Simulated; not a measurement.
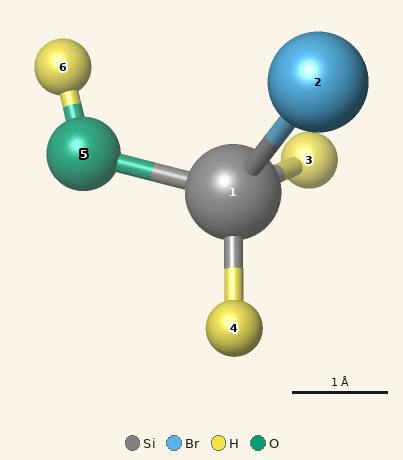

Fig. 1: The input geometry (ball-and-stick view, seen at a tilt; atoms are numbered from 1 in the order of the input).

**Geometry relaxation of SiH₃BrO**

System: SiH₃BrO.
Method: RKS PBE0-D4/def2-TZVP.

Figures and captions count atoms from 1; the log counts them from 0 in places.

Input:
```yaml
crystal:
  periodic: [false, false, false]
  atoms:
    - {symbol: Si, position_ang: [-0.567803, 0.563859, -0.569439]}
    - {symbol: Br, position_ang: [1.632711, 0.570210, -0.956928]}
    - {symbol: H, position_ang: [-1.004421, -0.838722, -0.737691]}
    - {symbol: H, position_ang: [-0.817477, 1.114331, 0.772540]}
    - {symbol: O, position_ang: [-1.322879, 1.569299, -1.614990]}
    - {symbol: H, position_ang: [-1.239310, 1.398243, -2.554442]}
basis:
  gaussian: {orbitals: def2-TZVP}
hamiltonian: {xc: pbe0, dispersion: d4}
relax: {f_tol: 0.005, max_steps: 200}
```

Run on 8 threads of AMD EPYC, 31 GiB of memory available, shared host.

Run as:
```bash
dft run in.yaml --threads 8 --pin off --events-out ev --progress --plain --max-ram 19148MiB
```

What the program printed:
```
Functional definition: PBE0
  name "PBE0"
  cite "Adamo & Barone, J. Chem. Phys. 110, 6158 (1999) doi:10.1063/1.478522"
  cite "Perdew, Burke & Ernzerhof, Phys. Rev. Lett. 77, 3865 (1996) doi:10.1103/PhysRevLett.77.3865"
  parent pbe
  parameter a = 0.25
  parameter kappa = 0.804
  parameter beta = 0.06672455060314922
  exchange = (1 - a)*pbe_x(kappa = kappa, mu = beta*pi^2/3) + a*exact_x
  correlation = pbe_c(beta = beta)
964 factors; their error is unknown
mean field evaluation 1: about -80005.3428 eV, gradient 5.1e1 eV
mean field evaluation 2: about -79996.4966 eV, gradient 8.5e1 eV
mean field evaluation 4: about -80009.4245 eV, gradient 1.7e0 eV
mean field evaluation 8: about -80009.9022 eV, gradient 9.5e-2 eV
mean field -80009.90225087 eV, -2940.3096750599 hartree, gradient 6.8e-5 eV, S^2 0.000000; 0 other end points of the search recorded, 0 dependent functions left out
the calculation of the forces begins
reference -80009.90227716 eV, -2940.3096760261 hartree; 30, 30 occupied and 104, 104 virtual orbitals, 964 factors
relax step   1: F+E_penalty+E_count = -80009.99848058 eV  Δ(F+E_penalty+E_count) = +0.000e0 eV  max|allowed force component| = 2.477e-1 eV/Å  Δτ_max = 0.0000 Å  (25 SCF iters, accepted)
these checks for a lower state are left out or cut short: starts, cluster_reference, orbital_swaps, neighbouring_geometries, increment
964 factors; their error is unknown
mean field evaluation 16: about -80009.4272 eV, gradient 1.8e0 eV
mean field -80009.90532245 eV, -2940.3097879382 hartree, gradient 1.7e-5 eV, S^2 0.000000; 0 other end points of the search recorded, 0 dependent functions left out
the calculation of the forces begins
reference -80009.90534873 eV, -2940.3097889042 hartree; 30, 30 occupied and 104, 104 virtual orbitals, 964 factors
relax step   2: F+E_penalty+E_count = -80010.00136014 eV  Δ(F+E_penalty+E_count) = -2.880e-3 eV  max|allowed force component| = 7.121e-2 eV/Å  Δτ_max = 0.0229 Å  (29 SCF iters, accepted)
these checks for a lower state are left out or cut short: starts, cluster_reference, orbital_swaps, neighbouring_geometries, increment
964 factors; their error is unknown
mean field -80009.90573033 eV, -2940.3098029277 hartree, gradient 1.7e-5 eV, S^2 0.000000; 0 other end points of the search recorded, 0 dependent functions left out
the calculation of the forces begins
reference -80009.90575660 eV, -2940.3098038933 hartree; 30, 30 occupied and 104, 104 virtual orbitals, 964 factors
relax step   3: F+E_penalty+E_count = -80010.00187394 eV  Δ(F+E_penalty+E_count) = -5.138e-4 eV  max|allowed force component| = 3.648e-2 eV/Å  Δτ_max = 0.0081 Å  (30 SCF iters, accepted)
these checks for a lower state are left out or cut short: starts, cluster_reference, orbital_swaps, neighbouring_geometries, increment
964 factors; their error is unknown
mean field evaluation 32: about -80009.9056 eV, gradient 4.2e-1 eV
mean field -80009.90572656 eV, -2940.3098027891 hartree, gradient 1.7e-5 eV, S^2 0.000000; 0 other end points of the search recorded, 0 dependent functions left out
the calculation of the forces begins
reference -80009.90575283 eV, -2940.3098037544 hartree; 30, 30 occupied and 104, 104 virtual orbitals, 964 factors
relax step   4: F+E_penalty+E_count = -80010.00187347 eV  Δ(F+E_penalty+E_count) = +4.727e-7 eV  max|allowed force component| = 1.885e-2 eV/Å  Δτ_max = 0.0033 Å  (32 SCF iters, rejected (line search))
these checks for a lower state are left out or cut short: starts, cluster_reference, orbital_swaps, neighbouring_geometries, increment
964 factors; their error is unknown
mean field -80009.90576305 eV, -2940.3098041300 hartree, gradient 1.7e-5 eV, S^2 0.000000; 0 other end points of the search recorded, 0 dependent functions left out
the calculation of the forces begins
reference -80009.90578931 eV, -2940.3098050952 hartree; 30, 30 occupied and 104, 104 virtual orbitals, 964 factors
relax step   5: F+E_penalty+E_count = -80010.00193138 eV  Δ(F+E_penalty+E_count) = -5.744e-5 eV  max|allowed force component| = 7.786e-3 eV/Å  Δτ_max = 0.0016 Å  (32 SCF iters, accepted)
these checks for a lower state are left out or cut short: starts, cluster_reference, orbital_swaps, neighbouring_geometries, increment
964 factors; their error is unknown
mean field -80009.90575884 eV, -2940.3098039756 hartree, gradient 1.7e-5 eV, S^2 0.000000; 0 other end points of the search recorded, 0 dependent functions left out
the calculation of the forces begins
reference -80009.90578511 eV, -2940.3098049407 hartree; 30, 30 occupied and 104, 104 virtual orbitals, 964 factors
relax step   6: F+E_penalty+E_count = -80010.00194160 eV  Δ(F+E_penalty+E_count) = -1.022e-5 eV  max|allowed force component| = 2.368e-3 eV/Å  Δτ_max = 0.0022 Å  (30 SCF iters, accepted)
964 factors; their error is unknown
mean field evaluation 64: about -80009.9056 eV, gradient 4.4e-1 eV
```

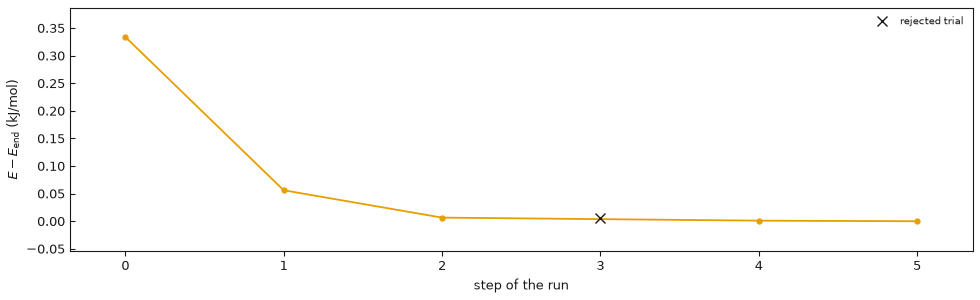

Fig. 2: Progress of the relaxation, step by step (the first geometry is step 0 here and step 1 in the log). Si1 moves most after the best rigid fit: 0.014 Å. Largest moves by element: Si 0.014 Å, Br 0.014 Å, H 0.013 Å, O 0.011 Å. Among the contacts that change: Si1–Br2 2.234 → 2.223 Å. Over 5 geometry steps the energy falls by 0.33 kJ/mol. Largest force component: 0.25 eV/Å at the start, 0.0024 eV/Å at the end. The line search rejected the trial step at point 3 (counted from 0) and went back. (Atoms are counted from 1 in the order of the input.)

```
mean field -80009.90575884 eV, -2940.3098039756 hartree, gradient 1.7e-5 eV, S^2 0.000000; 1 other end points of the search recorded, 0 dependent functions left out
the calculation of the forces begins
reference -80009.90578511 eV, -2940.3098049407 hartree; 30, 30 occupied and 104, 104 virtual orbitals, 964 factors
Total energy: -80010.00196786 eV, -2940.3133395918 hartree
Atom 0 at    -0.562184     0.570700    -0.580921 Å, force    -0.000990    -0.001667    -0.001461 eV/Å
Atom 1 at     1.630964     0.563020    -0.945299 Å, force     0.000406     0.000225    -0.000185 eV/Å
Atom 2 at    -0.998622    -0.836907    -0.726499 Å, force     0.000364    -0.000181     0.000799 eV/Å
Atom 3 at    -0.811770     1.105412     0.770077 Å, force    -0.000235     0.000769     0.000370 eV/Å
Atom 4 at    -1.333182     1.568291    -1.618795 Å, force     0.000035     0.000597     0.002368 eV/Å
Atom 5 at    -1.244385     1.406703    -2.559513 Å, force     0.000419     0.000257    -0.001892 eV/Å
Dipole moment:    -0.200816    -0.116231    -0.192305 e Å
```

Trajectory as extended XYZ (Å, eV, eV/Å), 6 frames, from step=1 to step=6:
```
6
Properties=species:S:1:pos:R:3:forces:R:3 step=1 energy=-80009.99848
Si   -0.5678    0.5639   -0.5694    0.1622   0.1558  -0.2477
Br    1.6327    0.5702   -0.9569   -0.1298  -0.0349   0.0693
H    -1.0044   -0.8387   -0.7377   -0.0062  -0.0397   0.0587
H    -0.8175    1.1143    0.7725   -0.0022  -0.0402   0.0565
O    -1.3229    1.5693   -1.6150   -0.0329  -0.0370   0.0632
H    -1.2393    1.3982   -2.5544    0.0089  -0.0039   0.0000
6
Properties=species:S:1:pos:R:3:forces:R:3 step=2 energy=-80010.00136
Si   -0.5593    0.5727   -0.5834   -0.0236   0.0068  -0.0134
Br    1.6378    0.5566   -0.9392   -0.0512   0.0211  -0.0103
H    -0.9953   -0.8345   -0.7268    0.0011  -0.0143  -0.0079
H    -0.8118    1.1058    0.7668    0.0073   0.0124   0.0142
O    -1.3413    1.5675   -1.6186    0.0712  -0.0281   0.0167
H    -1.2493    1.4091   -2.5597   -0.0048   0.0021   0.0007
6
Properties=species:S:1:pos:R:3:forces:R:3 step=3 energy=-80010.00187
Si   -0.5617    0.5705   -0.5808   -0.0078   0.0312  -0.0365
Br    1.6326    0.5613   -0.9433   -0.0146   0.0037  -0.0011
H    -0.9976   -0.8365   -0.7284   -0.0034  -0.0086   0.0041
H    -0.8114    1.1067    0.7690   -0.0017  -0.0014   0.0111
O    -1.3348    1.5690   -1.6185    0.0285  -0.0265   0.0212
H    -1.2463    1.4062   -2.5591   -0.0010   0.0016   0.0012
6
Properties=species:S:1:pos:R:3:forces:R:3 step=4 energy=-80010.00187 accepted=F
Si   -0.5611    0.5706   -0.5810    0.0144  -0.0047  -0.0121
Br    1.6337    0.5608   -0.9418   -0.0164   0.0037  -0.0003
H    -0.9976   -0.8363   -0.7288   -0.0006  -0.0089   0.0066
H    -0.8117    1.1073    0.7684   -0.0003  -0.0016   0.0120
O    -1.3331    1.5673   -1.6183   -0.0027   0.0189   0.0034
H    -1.2493    1.4075   -2.5595    0.0056  -0.0073  -0.0096
6
Properties=species:S:1:pos:R:3:forces:R:3 step=5 energy=-80010.00193
Si   -0.5618    0.5707   -0.5810   -0.0015   0.0063  -0.0078
Br    1.6318    0.5620   -0.9436   -0.0021   0.0018  -0.0017
H    -0.9979   -0.8367   -0.7278   -0.0017  -0.0030   0.0028
H    -0.8115    1.1063    0.7694   -0.0011  -0.0018   0.0042
O    -1.3333    1.5686   -1.6185    0.0056  -0.0032   0.0034
H    -1.2465    1.4064   -2.5593    0.0008  -0.0001  -0.0010
6
Properties=species:S:1:pos:R:3:forces:R:3 step=6 energy=-80010.00194
Si   -0.5622    0.5707   -0.5809   -0.0010  -0.0017  -0.0015
Br    1.6310    0.5630   -0.9453    0.0004   0.0002  -0.0002
H    -0.9986   -0.8369   -0.7265    0.0004  -0.0002   0.0008
H    -0.8118    1.1054    0.7701   -0.0002   0.0008   0.0004
O    -1.3332    1.5683   -1.6188    0.0000   0.0006   0.0024
H    -1.2444    1.4067   -2.5595    0.0004   0.0003  -0.0019
```

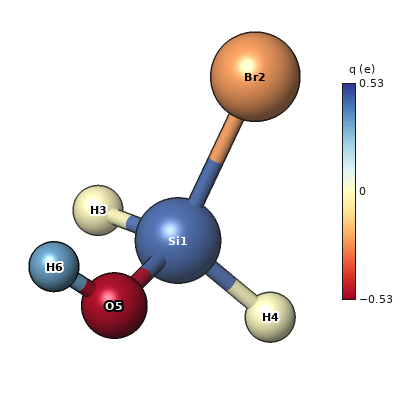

Fig. 3: Mulliken charges, as the colour of each atom (ball-and-stick view, seen at a tilt; atoms are numbered from 1 in the order of the input; Mulliken charges depend strongly on the basis). By element: Si +0.45, Br −0.24, H −0.03 to +0.33 and O −0.50 e.

Summary:

- outcome: converged
- total energy: −80010.0020 eV
- mean-field energy: −80009.9058 eV
- dispersion energy: −0.0962 eV
- SCF solution under orbital rotations: stable
- largest force (length of the vector) at the end: 0.002 eV/Å
- dipole moment: 1.45 D
- wall time: 2.4 s (CPU time 14 s)
- peak memory: 0.56 GiB
